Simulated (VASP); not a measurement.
# Gap, carriers and strain in GaAs, part 6 of 7

The runs below take GaAs at its given cell and follow the band edges through several levels. The start is a cell from a database of measured crystal structures.

VASP 6.6.1, plane waves and PAW; the level of theory is named at each step.

So far, least gap on mesh and path (eV): step 3 (bands on a dense mesh, PBEsol) 0.455; step 5 (bands with spin-orbit coupling, PBEsol, spin-orbit coupling) 0.346; step 8 (bands on the mesh of the strain series, PBEsol) 0.454; step 10 (bands of the strained cell, strain hydrostatic -0.5 %, PBEsol) 0.567.

### 11. Strained cell, atoms relaxed, strain hydrostatic 0.5 %

Level of this step: PBEsol; plane waves and PAW (Ga_d, As) (VASP).

INCAR

```
SYSTEM = GaAs
PREC = Accurate
ENCUT = 400
EDIFF = 1E-06
NELM = 100
ISMEAR = 0
SIGMA = 0.02
LREAL = .FALSE.
ALGO = Normal
GGA = PS
NBANDS = 15
LORBIT = 11
LWAVE = .FALSE.
LCHARG = .FALSE.
KPAR = 4
IBRION = 2
NSW = 30
ISIF = 2
EDIFFG = -0.003
```

POSCAR

```
GaAs
1.0
    0.0000000000      2.8409842500      2.8409842500
    2.8409842500      0.0000000000      2.8409842500
    2.8409842500      2.8409842500      0.0000000000
Ga As
1 1
Direct
    0.0000000000      0.0000000000      0.0000000000
    0.7500000000      0.7500000000      0.7500000000
```

KPOINTS

```
Automatic mesh
0
Gamma
8 8 8
0 0 0
```

Potentials, in the order of the species: Ga_d and As (PBE family, release 64).

Run with:

```sh
$ mpirun -np 4 vasp_std
```

The log of the run:

```text
[... set-up lines as in an earlier step ...]
 entering main loop
       N       E                     dE             d eps       ncg     rms          rms(c)
DAV:   1     0.747021893497E+02    0.74702E+02   -0.80120E+03   878   0.143E+03
DAV:   2    -0.344747962860E+01   -0.78150E+02   -0.75171E+02   968   0.284E+02
DAV:   3    -0.919693651441E+01   -0.57495E+01   -0.57314E+01  1073   0.649E+01
DAV:   4    -0.927979796465E+01   -0.82861E-01   -0.82845E-01  1026   0.878E+00
[...]
DAV:  10    -0.908447116885E+01   -0.31186E-04   -0.49905E-05  1283   0.686E-02    0.235E-02
DAV:  11    -0.908449254255E+01   -0.21374E-04   -0.25435E-05   961   0.517E-02    0.230E-03
DAV:  12    -0.908449257211E+01   -0.29560E-07   -0.74707E-07   883   0.136E-02
   1 F= -.90844926E+01 E0= -.90844926E+01  d E =-.908449E+01
[...]
reached required accuracy - stopping structural energy minimisation
```

Run time: 9.8 s. Hardware: 4 MPI ranks of AMD EPYC 7R43, shared host; peak memory 0.52 GiB; 36 s of CPU time.

From OUTCAR (step 11):

```text
  Total       -0.2564461     -0.2564461     -0.2564461      0.0000000      0.0000000      0.0000000
  in kB       -8.9592207     -8.9592207     -8.9592207      0.0000000      0.0000000      0.0000000
  external PRESSURE =      -8.9592207 kB  Pullay stress =       0.0000000 kB

 POSITION                                       TOTAL-FORCE (eV/Angst)
 -----------------------------------------------------------------------------------
      0.00000      0.00000      0.00000        -0.000000     -0.000000     -0.000000
      4.26148      4.26148      4.26148         0.000000      0.000000      0.000000
 -----------------------------------------------------------------------------------
    total drift:                               -0.000001     -0.000001     -0.000000

  FREE ENERGIE OF THE ION-ELECTRON SYSTEM (eV)
  ---------------------------------------------------
  free  energy   TOTEN  =        -9.0844925721 eV

  energy  without entropy=       -9.0844925721  energy(sigma->0) =       -9.08449257

[... 2 parts as in an earlier step ...]

[... 2 further parts left out ...]
[key lines of the parts left out:]
E-fermi :   3.8265
```

The forces vanish from the start, and no atom moves.

### 12. Bands of the strained cell, strain hydrostatic 0.5 %

INCAR, as its differences from that of step 11:

```diff
@@ -10,3 +10,3 @@
 GGA = PS
-NBANDS = 15
+NBANDS = 21
 LORBIT = 11
@@ -15,5 +15,2 @@
 KPAR = 4
-IBRION = 2
-NSW = 30
 ISIF = 2
-EDIFFG = -0.003
```

POSCAR is that of step 11.

KPOINTS is that of step 11.

KPOINTS_OPT

```
Line mode
16
Line-mode
Reciprocal
  0.00000000   0.00000000   0.00000000 GAMMA
  0.50000000   0.00000000   0.50000000 X

  0.50000000   0.00000000   0.50000000 X
  0.50000000   0.25000000   0.75000000 W

  0.50000000   0.25000000   0.75000000 W
  0.37500000   0.37500000   0.75000000 K

  0.37500000   0.37500000   0.75000000 K
  0.00000000   0.00000000   0.00000000 GAMMA

  0.00000000   0.00000000   0.00000000 GAMMA
  0.50000000   0.50000000   0.50000000 L

  0.50000000   0.50000000   0.50000000 L
  0.62500000   0.25000000   0.62500000 U

  0.62500000   0.25000000   0.62500000 U
  0.50000000   0.25000000   0.75000000 W

  0.50000000   0.25000000   0.75000000 W
  0.50000000   0.50000000   0.50000000 L

  0.50000000   0.50000000   0.50000000 L
  0.37500000   0.37500000   0.75000000 K

  0.62500000   0.25000000   0.62500000 U
  0.50000000   0.00000000   0.50000000 X
```

Run with:

```sh
$ mpirun -np 4 vasp_std
```

The log of the run:

```text
[... set-up lines as in an earlier step ...]
 entering main loop
       N       E                     dE             d eps       ncg     rms          rms(c)
DAV:   1     0.915240604652E+02    0.91524E+02   -0.71837E+03  1332   0.100E+03
DAV:   2     0.447009501518E-01   -0.91479E+02   -0.84611E+02  1337   0.267E+02
DAV:   3    -0.910988585706E+01   -0.91546E+01   -0.90852E+01  1414   0.605E+01
DAV:   4    -0.927926841572E+01   -0.16938E+00   -0.16932E+00  1441   0.865E+00
[...]
DAV:  10    -0.908447034317E+01   -0.29030E-04   -0.39876E-05  1452   0.464E-02    0.258E-02
DAV:  11    -0.908449261687E+01   -0.22274E-04   -0.20810E-05  1366   0.355E-02    0.290E-03
DAV:  12    -0.908449260170E+01    0.15171E-07   -0.61802E-07  1227   0.800E-03
   1 F= -.90844926E+01 E0= -.90844926E+01  d E =-.190791E-29
 Start KPOINTS_OPT (optional k-point list driver)
k-point batch [1-29\160]
       N       E                     dE             ncg
DAV:   1    -0.470754087100E+03   -0.12918E+05     1333
DAV:   2    -0.324805601316E+04   -0.27773E+04     1295
DAV:   3    -0.353328802433E+04   -0.28523E+03     1426
DAV:   4    -0.353822313151E+04   -0.49351E+01     1464
DAV:   5    -0.353827193529E+04   -0.48804E-01     1406
DAV:   6    -0.353827327751E+04   -0.13422E-02     1701
DAV:   7    -0.353827330399E+04   -0.26484E-04     1332
DAV:   8    -0.353827330491E+04   -0.91603E-06     1220
[...]
k-point batch [146-160\160]
       N       E                     dE             ncg
DAV:   1     0.720022007126E+04   -0.88868E+04      686
DAV:   2     0.573340079757E+04   -0.14668E+04      689
DAV:   3     0.558063837338E+04   -0.15276E+03      814
DAV:   4     0.557768539664E+04   -0.29530E+01      751
DAV:   5     0.557765657528E+04   -0.28821E-01      752
DAV:   6     0.557765577602E+04   -0.79925E-03      876
DAV:   7     0.557765576399E+04   -0.12029E-04      783
DAV:   8     0.557765576376E+04   -0.23406E-06      637
```

Wall time 35 s (4 MPI ranks); peak memory 0.59 GiB; 2.2 min of CPU time.

Parts of OUTCAR (step 12):

```text
  Total       -0.2569088     -0.2569088     -0.2569088      0.0000000     -0.0000000      0.0000000
  in kB       -8.9753848     -8.9753848     -8.9753848      0.0000000     -0.0000000      0.0000000
  external PRESSURE =      -8.9753848 kB  Pullay stress =       0.0000000 kB

 POSITION                                       TOTAL-FORCE (eV/Angst)
 -----------------------------------------------------------------------------------
      0.00000      0.00000      0.00000         0.000000     -0.000000      0.000000
      4.26148      4.26148      4.26148        -0.000000      0.000000     -0.000000
 -----------------------------------------------------------------------------------
    total drift:                               -0.000001     -0.000001     -0.000000

  FREE ENERGIE OF THE ION-ELECTRON SYSTEM (eV)
  ---------------------------------------------------
  free  energy   TOTEN  =        -9.0844926017 eV

  energy  without entropy=       -9.0844926017  energy(sigma->0) =       -9.08449260

[... 2 parts as in an earlier step ...]

[... 1 further part left out ...]
[key lines of the parts left out:]
E-fermi :   3.8197
```

The electronic bands at the labelled points (eV, zero at the valence-band top; v1 is the highest filled band, c1 the lowest empty one):

| point | v3 | v2 | v1 | c1 | c2 | c3 | c4 |
| --- | --- | --- | --- | --- | --- | --- | --- |
| Γ | 0.00 | 0.00 | 0.00 | 0.34 | 3.68 | 3.68 | 3.68 |
| X | -6.78 | -2.65 | -2.65 | 1.38 | 1.58 | 10.01 | 10.01 |
| W | -6.60 | -3.51 | -3.31 | 4.52 | 4.62 | 5.29 | 5.93 |
| K | -6.60 | -3.83 | -2.23 | 1.88 | 4.54 | 7.80 | 7.95 |
| Γ | 0.00 | 0.00 | 0.00 | 0.34 | 3.68 | 3.68 | 3.68 |
| L | -6.60 | -1.13 | -1.13 | 0.89 | 4.58 | 4.58 | 7.57 |
| U | -6.60 | -3.83 | -2.23 | 1.88 | 4.54 | 7.80 | 7.95 |
| W | -6.60 | -3.51 | -3.31 | 4.52 | 4.62 | 5.29 | 5.93 |
| L | -6.60 | -1.13 | -1.13 | 0.89 | 4.58 | 4.58 | 7.57 |
| K | -6.60 | -3.83 | -2.23 | 1.88 | 4.54 | 7.80 | 7.95 |
| jump to U | -6.60 | -3.83 | -2.23 | 1.88 | 4.54 | 7.80 | 7.95 |
| X | -6.78 | -2.65 | -2.65 | 1.38 | 1.58 | 10.01 | 10.01 |

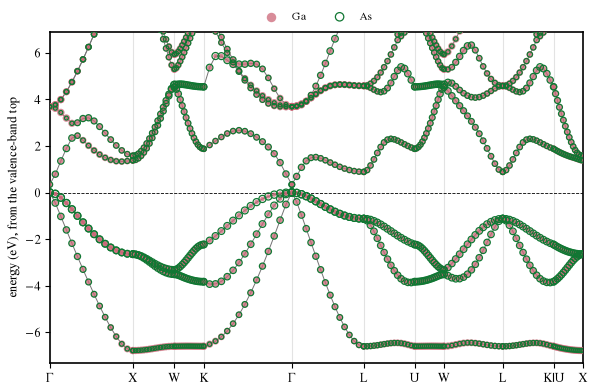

Electronic bands along the path; dots are coloured as in the legend, and their area grows with the weight.

For the least gap on mesh and path, step 8 gave 0.454 eV; this run, with strain hydrostatic 0.5 %, gives 0.343 eV.

### 13. Strained cell, atoms relaxed, strain along x -0.5 %

INCAR, as its differences from that of step 12:

```diff
@@ -10,3 +10,3 @@
 GGA = PS
-NBANDS = 21
+NBANDS = 15
 LORBIT = 11
@@ -15,2 +15,5 @@
 KPAR = 4
+IBRION = 2
+NSW = 30
 ISIF = 2
+EDIFFG = -0.003
```

POSCAR

```
GaAs
1.0
    0.0000000000      2.8268500000      2.8268500000
    2.8127157500      0.0000000000      2.8268500000
    2.8127157500      2.8268500000      0.0000000000
Ga As
1 1
Direct
    0.0000000000      0.0000000000      0.0000000000
    0.7500000000      0.7500000000      0.7500000000
```

KPOINTS is that of step 12.

Run with:

```sh
$ mpirun -np 4 vasp_std
```

The log of the run:

```text
[... set-up lines as in an earlier step ...]
 entering main loop
       N       E                     dE             d eps       ncg     rms          rms(c)
DAV:   1     0.737671211856E+02    0.73767E+02   -0.79272E+03  1809   0.141E+03
DAV:   2    -0.350165598354E+01   -0.77269E+02   -0.73937E+02  1966   0.284E+02
DAV:   3    -0.920337305930E+01   -0.57017E+01   -0.56851E+01  2183   0.651E+01
DAV:   4    -0.928549340469E+01   -0.82120E-01   -0.82103E-01  2083   0.870E+00
[...]
DAV:  10    -0.908437141777E+01   -0.30127E-04   -0.51887E-05  2549   0.731E-02    0.231E-02
DAV:  11    -0.908439192998E+01   -0.20512E-04   -0.24229E-05  2078   0.517E-02    0.244E-03
DAV:  12    -0.908439194783E+01   -0.17847E-07   -0.79487E-07  1711   0.145E-02
   1 F= -.90843919E+01 E0= -.90843919E+01  d E =-.908439E+01
[...]
reached required accuracy - stopping structural energy minimisation
```

Wall time 14 s (4 MPI ranks); peak memory 0.55 GiB.

Parts of OUTCAR (step 13):

```text
  Total        0.1928081      0.1080503      0.1080503     -0.0000000      0.0000000      0.0000000
  in kB        6.8718642      3.8510136      3.8510136     -0.0000000      0.0000000      0.0000000
  external PRESSURE =       4.8579638 kB  Pullay stress =       0.0000000 kB

 POSITION                                       TOTAL-FORCE (eV/Angst)
 -----------------------------------------------------------------------------------
      0.00000      0.00000      0.00000        -0.000000     -0.000000     -0.000000
      4.21907      4.24027      4.24027         0.000000      0.000000      0.000000
 -----------------------------------------------------------------------------------
    total drift:                               -0.000001     -0.000001     -0.000001

  FREE ENERGIE OF THE ION-ELECTRON SYSTEM (eV)
  ---------------------------------------------------
  free  energy   TOTEN  =        -9.0843919478 eV

  energy  without entropy=       -9.0843919478  energy(sigma->0) =       -9.08439195

[... 1 part as in an earlier step ...]

[... 3 further parts left out ...]
[key lines of the parts left out:]
E-fermi :   4.0021
```

The run keeps the 8 symmetry operations of its start, so it cannot find a distortion of lower symmetry.

The forces vanish from the start, and no atom moves.

### 14. Bands of the strained cell, strain along x -0.5 %

INCAR, as its differences from that of step 13:

```diff
@@ -10,3 +10,3 @@
 GGA = PS
-NBANDS = 15
+NBANDS = 21
 LORBIT = 11
@@ -15,5 +15,2 @@
 KPAR = 4
-IBRION = 2
-NSW = 30
 ISIF = 2
-EDIFFG = -0.003
```

POSCAR is that of step 13.

KPOINTS is that of step 13.

KPOINTS_OPT

```
Line mode
16
Line-mode
Reciprocal
  0.00000000   0.00000000   0.00000000 GAMMA
  0.50000000   0.00000000   0.50000000 X

  0.50000000   0.00000000   0.50000000 X
  0.75251888   0.25251888   0.50000000 Y

  0.75251888   0.25251888   0.50000000 Y
  0.75251888   0.37625944   0.37625944 S

  0.75251888   0.37625944   0.37625944 S
  0.00000000   0.00000000   0.00000000 GAMMA

  0.00000000   0.00000000   0.00000000 GAMMA
  0.00000000  -0.50000000  -0.50000000 Z

  0.00000000  -0.50000000  -0.50000000 Z
  0.24748112  -0.37625944  -0.37625944 S1

  0.24748112  -0.37625944  -0.37625944 S1
  0.50000000   0.00000000   0.00000000 N

  0.50000000   0.00000000   0.00000000 N
  0.50000000  -0.25000000   0.25000000 P

  0.50000000  -0.25000000   0.25000000 P
  0.24748112  -0.50000000  -0.25251888 Y1

  0.24748112  -0.50000000  -0.25251888 Y1
  0.00000000  -0.50000000  -0.50000000 Z

  0.50000000   0.00000000   0.50000000 X
  0.50000000  -0.25000000   0.25000000 P
```

Run with:

```sh
$ mpirun -np 4 vasp_std
```

The log of the run:

```text
[... set-up lines as in an earlier step ...]
 entering main loop
       N       E                     dE             d eps       ncg     rms          rms(c)
DAV:   1     0.941077671725E+02    0.94108E+02   -0.72160E+03  2792   0.103E+03
DAV:   2     0.401739897457E+00   -0.93706E+02   -0.87155E+02  2663   0.281E+02
DAV:   3    -0.911465522066E+01   -0.95164E+01   -0.94455E+01  2932   0.612E+01
DAV:   4    -0.928499860752E+01   -0.17034E+00   -0.17028E+00  2949   0.876E+00
[...]
DAV:  10    -0.908437066524E+01   -0.27604E-04   -0.41496E-05  3126   0.489E-02    0.256E-02
DAV:  11    -0.908439198902E+01   -0.21324E-04   -0.19777E-05  2754   0.352E-02    0.312E-03
DAV:  12    -0.908439197190E+01    0.17119E-07   -0.61020E-07  2469   0.826E-03
   1 F= -.90843920E+01 E0= -.90843920E+01  d E =-.125041E-17
 Start KPOINTS_OPT (optional k-point list driver)
k-point batch [1-59\176]
       N       E                     dE             ncg
DAV:   1    -0.107911811140E+04   -0.29694E+05     2777
DAV:   2    -0.660627949258E+04   -0.55272E+04     2650
DAV:   3    -0.716040682150E+04   -0.55413E+03     2920
DAV:   4    -0.716997700037E+04   -0.95702E+01     3018
DAV:   5    -0.717006488374E+04   -0.87883E-01     2874
DAV:   6    -0.717006757037E+04   -0.26866E-02     3399
DAV:   7    -0.717006762857E+04   -0.58198E-04     2794
DAV:   8    -0.717006763092E+04   -0.23482E-05     2503
DAV:   9    -0.717006763113E+04   -0.20882E-06     1844
[...]
k-point batch [119-176\176]
       N       E                     dE             ncg
DAV:   1    -0.522263251085E+03   -0.34415E+05     2681
DAV:   2    -0.600621841131E+04   -0.54840E+04     2637
DAV:   3    -0.655286480351E+04   -0.54665E+03     3115
DAV:   4    -0.656219335414E+04   -0.93286E+01     2956
DAV:   5    -0.656227881227E+04   -0.85458E-01     2949
DAV:   6    -0.656228118540E+04   -0.23731E-02     3441
DAV:   7    -0.656228122466E+04   -0.39256E-04     2727
DAV:   8    -0.656228122622E+04   -0.15613E-05     2396
DAV:   9    -0.656228122641E+04   -0.18728E-06     1878
```

It took 46 s on 4 MPI ranks; peak memory 0.68 GiB.

From OUTCAR (step 14):

```text
  Total        0.1919087      0.1071523      0.1071523      0.0000000      0.0000000     -0.0000000
  in kB        6.8398070      3.8190079      3.8190079      0.0000000      0.0000000     -0.0000000
  external PRESSURE =       4.8259409 kB  Pullay stress =       0.0000000 kB

 POSITION                                       TOTAL-FORCE (eV/Angst)
 -----------------------------------------------------------------------------------
      0.00000      0.00000      0.00000         0.000000      0.000000      0.000000
      4.21907      4.24027      4.24027         0.000000     -0.000000     -0.000000
 -----------------------------------------------------------------------------------
    total drift:                               -0.000001     -0.000001     -0.000001

  FREE ENERGIE OF THE ION-ELECTRON SYSTEM (eV)
  ---------------------------------------------------
  free  energy   TOTEN  =        -9.0843919719 eV

  energy  without entropy=       -9.0843919719  energy(sigma->0) =       -9.08439197

[... 1 part as in an earlier step ...]

[... 2 further parts left out ...]
[key lines of the parts left out:]
E-fermi :   3.9821
```

The run ends at a pressure of 0.48 GPa.

### 15. Strained cell, atoms relaxed, strain along x 0.5 %

INCAR, as its differences from that of step 14:

```diff
@@ -10,3 +10,3 @@
 GGA = PS
-NBANDS = 21
+NBANDS = 15
 LORBIT = 11
@@ -15,2 +15,5 @@
 KPAR = 4
+IBRION = 2
+NSW = 30
 ISIF = 2
+EDIFFG = -0.003
```

POSCAR

```
GaAs
1.0
    0.0000000000      2.8268500000      2.8268500000
    2.8409842500      0.0000000000      2.8268500000
    2.8409842500      2.8268500000      0.0000000000
Ga As
1 1
Direct
    0.0000000000      0.0000000000      0.0000000000
    0.7500000000      0.7500000000      0.7500000000
```

KPOINTS is that of step 14.

Run with:

```sh
$ mpirun -np 4 vasp_std
```

The log of the run:

```text
[... set-up lines as in an earlier step ...]
 entering main loop
       N       E                     dE             d eps       ncg     rms          rms(c)
DAV:   1     0.725236324867E+02    0.72524E+02   -0.79319E+03  1794   0.143E+03
DAV:   2    -0.373684484806E+01   -0.76260E+02   -0.73134E+02  2036   0.274E+02
DAV:   3    -0.920447247830E+01   -0.54676E+01   -0.54516E+01  2120   0.631E+01
DAV:   4    -0.928356041849E+01   -0.79088E-01   -0.79078E-01  2129   0.866E+00
[...]
DAV:  10    -0.908533818424E+01   -0.30622E-04   -0.50678E-05  2517   0.705E-02    0.233E-02
DAV:  11    -0.908535912336E+01   -0.20939E-04   -0.24829E-05  2120   0.517E-02    0.236E-03
DAV:  12    -0.908535914732E+01   -0.23962E-07   -0.76220E-07  1697   0.140E-02
   1 F= -.90853591E+01 E0= -.90853591E+01  d E =-.908536E+01
[...]
reached required accuracy - stopping structural energy minimisation
```

It took 16 s on 4 MPI ranks; peak memory 0.55 GiB.

From OUTCAR (step 15):

```text
  Total       -0.1206817     -0.0342246     -0.0342246      0.0000000      0.0000000      0.0000000
  in kB       -4.2584128     -1.2076586     -1.2076586      0.0000000      0.0000000      0.0000000
  external PRESSURE =      -2.2245767 kB  Pullay stress =       0.0000000 kB

 POSITION                                       TOTAL-FORCE (eV/Angst)
 -----------------------------------------------------------------------------------
      0.00000      0.00000      0.00000        -0.000000      0.000000      0.000000
      4.26148      4.24027      4.24027         0.000000      0.000000     -0.000000
 -----------------------------------------------------------------------------------
    total drift:                               -0.000001     -0.000001     -0.000001

  FREE ENERGIE OF THE ION-ELECTRON SYSTEM (eV)
  ---------------------------------------------------
  free  energy   TOTEN  =        -9.0853591473 eV

  energy  without entropy=       -9.0853591473  energy(sigma->0) =       -9.08535915

[... 2 parts as in an earlier step ...]

[... 2 further parts left out ...]
[key lines of the parts left out:]
E-fermi :   3.8774
```

The forces vanish from the start, and no atom moves.

[end of part 6 of 7]

[Lines on the potential files, build, host, timing and source positions are cut from VASP's logs without a mark.]

[Logs are printed without paths, hosts, clocks, repeated set-up lines and the standing remarks that a program may print on its own settings, such as how far it seeks lower states.]

[Hosts, paths, dates, database ids (printed as entryN), source tags and the programs' standing remarks are cut or masked in the printed files.]

[In band tables of VASP the shares of atoms and orbitals are scaled to a sum of 1 inside the atoms' spheres.]
